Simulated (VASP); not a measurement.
# A VASP study of Cu2O (Cuprite) (r2SCAN): structure first, properties next, part 2 of 5

What structure and properties does r2SCAN give Cu2O (Cuprite), and how near are they to the measured ones? Left out of this account: 1 further run (core levels: core levels are not valid at this level). The start is a cell from a database of measured crystal structures.

VASP 6.6.1, plane waves and PAW; the level of theory is named at each step.

So far, gap on the k-mesh (eV): step 2 (full relaxation (r2SCAN)) 0.765. The relaxed cell has a = 4.260 Å (conventional setting).

The database entry behind the starting cell differs from later determinations by our own check (0.1 to 0.3 % short, probably kX units), so it need not match the best structure at ambient conditions.

## 4. Bands along the symmetry lines (r2SCAN)

Level of this step: r2SCAN; plane waves and PAW (Cu, O) (VASP).

Levels along the symmetry lines show where the bands peak and cross; KPOINTS_OPT computes them in the converged potential.

File INCAR:

```
SYSTEM = Cu2O
PREC = Accurate
ENCUT = 520
EDIFF = 1E-06
NELM = 100
ISMEAR = 0
SIGMA = 0.05
LREAL = .FALSE.
ALGO = Normal
METAGGA = R2SCAN
LASPH = .TRUE.
NBANDS = 44
LORBIT = 11
LWAVE = .FALSE.
LCHARG = .FALSE.
KPAR = 4
```

File POSCAR:

```
Cu2O
1.0
    4.2600000000      0.0000000000      0.0000000000
    0.0000000000      4.2600000000      0.0000000000
    0.0000000000      0.0000000000      4.2600000000
Cu O
4 2
Direct
    0.2500000000      0.2500000000      0.2500000000
    0.2500000000      0.7500000000      0.7500000000
    0.7500000000      0.7500000000      0.2500000000
    0.7500000000      0.2500000000      0.7500000000
    0.0000000000      0.0000000000      0.0000000000
    0.5000000000      0.5000000000      0.5000000000
```

File KPOINTS:

```
Automatic mesh
0
Gamma
5 5 5
0 0 0
```

File KPOINTS_OPT:

```
Line mode
16
Line-mode
Reciprocal
  0.00000000   0.00000000   0.00000000 GAMMA
  0.00000000   0.50000000   0.00000000 X

  0.00000000   0.50000000   0.00000000 X
  0.50000000   0.50000000   0.00000000 M

  0.50000000   0.50000000   0.00000000 M
  0.00000000   0.00000000   0.00000000 GAMMA

  0.00000000   0.00000000   0.00000000 GAMMA
  0.50000000   0.50000000   0.50000000 R

  0.50000000   0.50000000   0.50000000 R
  0.00000000   0.50000000   0.00000000 X

  0.50000000   0.50000000   0.00000000 M
  0.50000000   0.50000000   0.50000000 R
```

Potentials, in the order of the species: Cu and O (PBE family, release 64).

Run with:

```
mpirun -np 4 vasp_std
```

The program printed:

```text
[banner, memory and clock lines left out]
running    4 mpi-ranks, on    1 nodes
 distrk:  each k-point on    1 cores,    4 groups
 distr:  one band on    1 cores,    1 groups

 POSCAR found type information on POSCAR CuO
 POSCAR found :  2 types and       6 ions
 [... a notice as in an earlier step ...]

 LDA part: xc-table for (None), standard interpolation
 POSCAR, INCAR and KPOINTS ok, starting setup
 FFT: planning ... GRIDC
 FFT: planning ... GRID_SOFT
 FFT: planning ... GRID
 WAVECAR not read
 entering main loop
       N       E                     dE             d eps       ncg     rms          rms(c)
DAV:   1     0.540250355614E+03    0.54025E+03   -0.24347E+04   900   0.205E+03
DAV:   2     0.310298351134E+02   -0.50922E+03   -0.46758E+03   880   0.430E+02
DAV:   3    -0.694391031399E+02   -0.10047E+03   -0.93549E+02   908   0.198E+02
DAV:   4    -0.757050026323E+02   -0.62659E+01   -0.61603E+01  1188   0.591E+01
DAV:   5    -0.758011206513E+02   -0.96118E-01   -0.96034E-01  1100   0.778E+00    0.183E+01
DAV:   6    -0.623715052479E+02    0.13430E+02   -0.52058E+01  1112   0.133E+02    0.138E+01
DAV:   7    -0.580542257362E+02    0.43173E+01   -0.13628E+01  1140   0.767E+01    0.307E+00
DAV:   8    -0.582048344915E+02   -0.15061E+00   -0.85148E-01  1284   0.988E+00    0.154E+00
DAV:   9    -0.582403641708E+02   -0.35530E-01   -0.22997E-01  1144   0.504E+00    0.129E+00
DAV:  10    -0.582064440451E+02    0.33920E-01   -0.12428E-01  1064   0.561E+00    0.259E-01
DAV:  11    -0.582070223757E+02   -0.57833E-03   -0.59342E-03  1172   0.856E-01    0.134E-01
DAV:  12    -0.582066935648E+02    0.32881E-03   -0.17007E-03  1244   0.549E-01    0.461E-02
DAV:  13    -0.582066901357E+02    0.34291E-05   -0.18888E-04  1264   0.112E-01    0.236E-02
DAV:  14    -0.582066783089E+02    0.11827E-04   -0.48761E-05  1228   0.978E-02    0.232E-03
DAV:  15    -0.582066773704E+02    0.93846E-06   -0.15876E-06   744   0.113E-02
   1 F= -.58206677E+02 E0= -.58206677E+02  d E =-.135441E-10
 Start KPOINTS_OPT (optional k-point list driver)
k-point batch [1-10\96]
       N       E                     dE             ncg
DAV:   1     0.604358927672E+04    0.26166E+04      892
DAV:   2     0.115945497228E+04   -0.48841E+04      880
DAV:   3     0.221243011761E+03   -0.93821E+03      964
DAV:   4     0.161499439507E+03   -0.59744E+02     1228
DAV:   5     0.160883557511E+03   -0.61588E+00     1080
DAV:   6     0.160870175305E+03   -0.13382E-01     1164
DAV:   7     0.160869720071E+03   -0.45523E-03     1156
DAV:   8     0.160869698762E+03   -0.21309E-04      992
DAV:   9     0.160869697762E+03   -0.10002E-05      820
DAV:  10     0.160869697661E+03   -0.10037E-06      572
[...]
k-point batch [91-96\96]
       N       E                     dE             ncg
DAV:   1     0.110120745393E+05   -0.87213E+04      528
DAV:   2     0.811074276342E+04   -0.29013E+04      528
DAV:   3     0.758383464098E+04   -0.52691E+03      560
DAV:   4     0.755580140523E+04   -0.28033E+02      704
DAV:   5     0.755540201505E+04   -0.39939E+00      648
DAV:   6     0.755539148409E+04   -0.10531E-01      660
DAV:   7     0.755539110263E+04   -0.38146E-03      688
DAV:   8     0.755539108871E+04   -0.13920E-04      568
DAV:   9     0.755539108781E+04   -0.90101E-06      496
```

The job ended after 1.9 min (4 MPI ranks of AMD EPYC 9R45, shared host; peak memory 0.82 GiB; 7.6 min of CPU time).

Parts of OUTCAR (step 4):

```text
 Found     10 irreducible k-points:

   k-points           NKPTS =     10   k-points in BZ     NKDIM =     10   number of bands    NBANDS=     44

   NELECT =      56.0000    total number of electrons

 E-fermi :   4.8057

 k-point     2 :       0.2000    0.0000    0.0000
  band No.  band energies     occupation
    ...
     24       2.9145      2.00000
     25       2.9145      2.00000
     26       3.5479      2.00000
     27       4.4999      2.00000
     28       4.4999      2.00000
     29       5.7113      0.00000
     30       6.7084      0.00000
     31       7.1927      0.00000
     32      12.4822      0.00000
     33      12.5731      0.00000
    ...

 k-point     3 :       0.4000    0.0000    0.0000
  band No.  band energies     occupation
    ...
     24       2.8340      2.00000
     25       3.2309      2.00000
     26       3.2309      2.00000
     27       4.2745      2.00000
     28       4.2746      2.00000
     29       6.6131      0.00000
     30       7.5115      0.00000
     31       8.1807      0.00000
     32      10.1931      0.00000
     33      12.5465      0.00000
    ...

  Total        0.0040824      0.0040824      0.0040824      0.0000000      0.0000000     -0.0000000
  in kB        0.0846050      0.0846050      0.0846050      0.0000000      0.0000000     -0.0000000
  external PRESSURE =       0.0846050 kB  Pullay stress =       0.0000000 kB

 POSITION                                       TOTAL-FORCE (eV/Angst)
 -----------------------------------------------------------------------------------
      1.06500      1.06500      1.06500        -0.000000     -0.000000      0.000000
      1.06500      3.19500      3.19500         0.000000      0.000000      0.000000
      3.19500      3.19500      1.06500        -0.000000      0.000000     -0.000000
      3.19500      1.06500      3.19500         0.000000     -0.000000     -0.000000
      0.00000      0.00000      0.00000        -0.000000      0.000000     -0.000000
      2.13000      2.13000      2.13000        -0.000000      0.000000     -0.000000
 -----------------------------------------------------------------------------------
    total drift:                               -0.000000      0.000000      0.000000

  FREE ENERGIE OF THE ION-ELECTRON SYSTEM (eV)
  ---------------------------------------------------
  free  energy   TOTEN  =       -58.2066773704 eV

  energy  without entropy=      -58.2066773704  energy(sigma->0) =      -58.20667737

[... 11 parts as in an earlier step ...]

[... 3 further parts left out ...]
```

Numbers from this step:

| Item | Value |
| --- | --- |
| SCF cycles | 15 |
| bands | 44 |
| Fermi energy | 4.806 eV |
| pressure | 0.008460 GPa |
| least gap on mesh and path | 0.7650 eV |
| least direct gap on mesh and path | 0.7651 eV |

The electronic bands at the labelled points (eV, zero at the valence-band top; v1 is the highest filled band, c1 the lowest empty one):

| point | v4 | v3 | v2 | v1 | c1 | c2 | c3 | c4 |
| --- | --- | --- | --- | --- | --- | --- | --- | --- |
| Γ | -1.65 | 0.00 | 0.00 | 0.00 | 0.77 | 1.51 | 1.51 | 8.46 |
| X | -1.28 | -1.28 | -0.38 | -0.38 | 2.53 | 2.53 | 4.53 | 4.53 |
| M | -1.29 | -1.29 | -0.66 | -0.66 | 2.21 | 2.21 | 4.16 | 4.16 |
| Γ | -1.65 | 0.00 | 0.00 | 0.00 | 0.77 | 1.51 | 1.51 | 8.46 |
| R | -0.94 | -0.60 | -0.60 | -0.60 | 2.74 | 2.74 | 2.74 | 5.26 |
| X | -1.28 | -1.28 | -0.38 | -0.38 | 2.53 | 2.53 | 4.53 | 4.53 |
| jump to M | -1.29 | -1.29 | -0.66 | -0.66 | 2.21 | 2.21 | 4.16 | 4.16 |
| R | -0.94 | -0.60 | -0.60 | -0.60 | 2.74 | 2.74 | 2.74 | 5.26 |

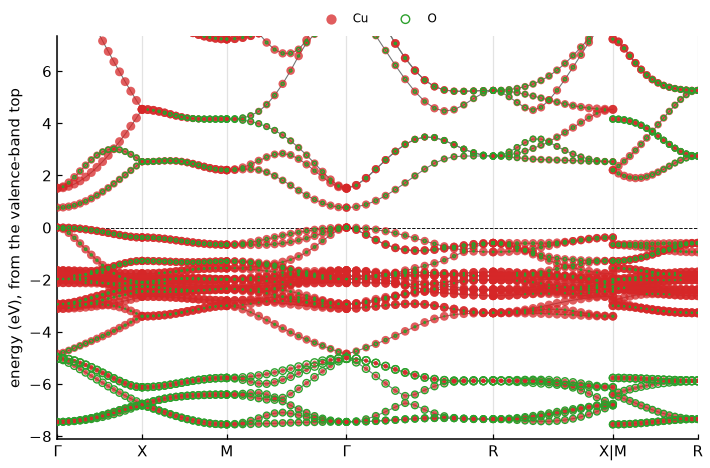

Electronic bands along the path; dots are coloured as in the legend, and their area grows with the weight.

The path finds the gap of the mesh within 0.02 eV, so the mesh comes close to both band edges.

## 5. Density of states (r2SCAN)

Here the states are counted by energy and projected on the atoms. The mesh is finer than in the run before.

INCAR, as its differences from that of step 4:

```diff
@@ -5,3 +5,3 @@
 NELM = 100
-ISMEAR = 0
+ISMEAR = -5
 SIGMA = 0.05
@@ -16 +16,2 @@
 KPAR = 4
+NEDOS = 2001
```

POSCAR is that of step 4.

File KPOINTS:

```
Automatic mesh
0
Gamma
8 8 8
0 0 0
```

Run with:

```
mpirun -np 4 vasp_std
```

The program printed:

```text
[... set-up lines as in an earlier step ...]
 entering main loop
       N       E                     dE             d eps       ncg     rms          rms(c)
DAV:   1     0.534073263827E+03    0.53407E+03   -0.24224E+04  3096   0.206E+03
DAV:   2     0.290698054286E+02   -0.50500E+03   -0.46527E+03  3088   0.423E+02
DAV:   3    -0.696492192664E+02   -0.98719E+02   -0.92139E+02  3264   0.197E+02
DAV:   4    -0.757278920595E+02   -0.60787E+01   -0.59960E+01  4256   0.586E+01
DAV:   5    -0.758092681370E+02   -0.81376E-01   -0.81323E-01  3944   0.734E+00    0.183E+01
DAV:   6    -0.623699936439E+02    0.13439E+02   -0.52482E+01  3892   0.134E+02    0.138E+01
DAV:   7    -0.580581673298E+02    0.43118E+01   -0.13730E+01  4032   0.769E+01    0.308E+00
DAV:   8    -0.582076021369E+02   -0.14943E+00   -0.83713E-01  4564   0.982E+00    0.155E+00
DAV:   9    -0.582433227829E+02   -0.35721E-01   -0.23225E-01  3980   0.507E+00    0.130E+00
DAV:  10    -0.582089626780E+02    0.34360E-01   -0.12639E-01  3720   0.566E+00    0.255E-01
DAV:  11    -0.582095731047E+02   -0.61043E-03   -0.58040E-03  4112   0.848E-01    0.129E-01
DAV:  12    -0.582092706181E+02    0.30249E-03   -0.16349E-03  4320   0.539E-01    0.452E-02
DAV:  13    -0.582092683058E+02    0.23123E-05   -0.17467E-04  4392   0.108E-01    0.239E-02
DAV:  14    -0.582092560947E+02    0.12211E-04   -0.50051E-05  4320   0.101E-01    0.246E-03
DAV:  15    -0.582092551703E+02    0.92435E-06   -0.18297E-06  2608   0.122E-02
   1 F= -.58209255E+02 E0= -.58209255E+02  d E =0.000000E+00
```

Run time: 63 s. Hardware: 4 MPI ranks; peak memory 0.88 GiB; 4.1 min of CPU time.

OUTCAR, selected parts (step 5):

```text
   k-points           NKPTS =     35   k-points in BZ     NKDIM =     35   number of bands    NBANDS=     44

   NELECT =      56.0000    total number of electrons

 E-fermi :   4.5992

 k-point     1 :       0.0000    0.0000    0.0000
  band No.  band energies     occupation
    ...
     24       2.9420      2.00000
     25       2.9420      2.00000
     26       4.5932      2.00000
     27       4.5932      2.00000
     28       4.5933      2.00000
     29       5.3583      0.00000
     30       6.1039      0.00000
     31       6.1039      0.00000
     32      13.0567      0.00000
     33      13.0567      0.00000
    ...

  Total       -0.0174977     -0.0174977     -0.0174977     -0.0000000      0.0000000     -0.0000000
  in kB       -0.3626300     -0.3626300     -0.3626300     -0.0000000      0.0000000     -0.0000000
  external PRESSURE =      -0.3626300 kB  Pullay stress =       0.0000000 kB

 POSITION                                       TOTAL-FORCE (eV/Angst)
 -----------------------------------------------------------------------------------
      1.06500      1.06500      1.06500        -0.000000      0.000000      0.000000
      1.06500      3.19500      3.19500        -0.000000      0.000000      0.000000
      3.19500      3.19500      1.06500         0.000000      0.000000     -0.000000
      3.19500      1.06500      3.19500        -0.000000     -0.000000     -0.000000
      0.00000      0.00000      0.00000         0.000000     -0.000000      0.000000
      2.13000      2.13000      2.13000         0.000000     -0.000000      0.000000
 -----------------------------------------------------------------------------------
    total drift:                               -0.000000      0.000000      0.000000

  FREE ENERGIE OF THE ION-ELECTRON SYSTEM (eV)
  ---------------------------------------------------
  free  energy   TOTEN  =       -58.2092551703 eV

  energy  without entropy=      -58.2092551703  energy(sigma->0) =      -58.20925517

[... 7 parts as in an earlier step ...]

[... 9 further parts left out ...]
```

This step gave:

- irreducible k-points: 35
- free energy (TOTEN): -58.2093 eV
- Fermi energy: 4.599 eV
- pressure: -0.03626 GPa
- gap on the k-mesh: 0.7650 eV
- least direct gap on the k-mesh: 0.7650 eV

The density of states has structure finer than the step of the table below, so its rows give means over 1 eV, whole bins alone (the curve runs from -12.0 to 7.88 eV). Peaks (eV: height): total -2.6: 28.3, -2.5: 29.8, -2.4: 39.7, -2.2: 28.4, -2.0: 32.5, -1.9: 42.4, -1.7: 22.4; Cu d -2.6: 24.7, -2.5: 26.8, -2.4: 36.8, -2.2: 26.8, -2.0: 31.0, -1.9: 40.7, -1.7: 20.8; O p -7.4: 8.21, -5.9: 7.18, -5.9: 7.61, -1.3: 1.47, -0.6: 1.56.

States under -12.0 eV and over 7.9 eV are left out. The density of states by energy, zero at the valence-band top; means over each step; values in states/eV/cell:

| energy (eV) | total | Cu d | O p |
| --- | --- | --- | --- |
| -9 | 0 | 0 | 0 |
| -8 | 0.135 | 0.0243 | 0.0596 |
| -7 | 5.85 | 1.27 | 2.67 |
| -6 | 5.59 | 0.854 | 2.88 |
| -5 | 0.454 | 0.0484 | 0.257 |
| -4 | 0.962 | 0.506 | 0.0381 |
| -3 | 8.78 | 7.20 | 0.0806 |
| -2 | 23.4 | 21.9 | 0.279 |
| -1 | 5.90 | 4.51 | 0.578 |
| 0 | 1.61 | 1.16 | 0.186 |
| 1 | 0.201 | 0.112 | 0.0142 |
| 2 | 1.84 | 0.591 | 0.209 |
| 3 | 2.77 | 0.588 | 0.432 |
| 4 | 1.72 | 0.303 | 0.307 |
| 5 | 1.41 | 0.237 | 0.154 |
| 6 | 1.56 | 0.212 | 0.122 |
| 7 | 1.74 | 0.180 | 0.0971 |

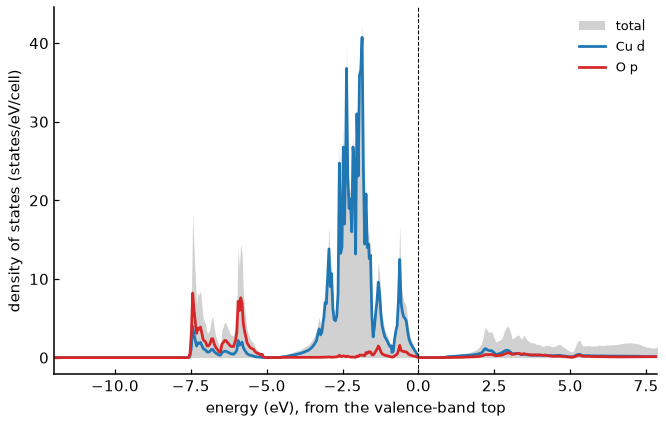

Density of states against energy.

The gap on this mesh is 0.76 eV. In the top eV of the valence band the largest shares in the PAW spheres are Cu d 74 % and O p 10 %. The rest lies in smaller channels or between the spheres.

(Continued in part 3 of 5.)

[Lines on the potential files, build, host, timing and source positions are cut from VASP's logs without a mark.]

[Logs are printed without paths, hosts, clocks, repeated set-up lines and the standing remarks that a program may print on its own settings, such as how far it seeks lower states.]

[Hosts, paths, dates, database ids (printed as entryN), source tags and the programs' standing remarks are cut or masked in the printed files.]

[A measured line is paired with the nearest computed mode of its activity, which favours agreement.]

[In band tables of VASP the shares of atoms and orbitals are scaled to a sum of 1 inside the atoms' spheres.]
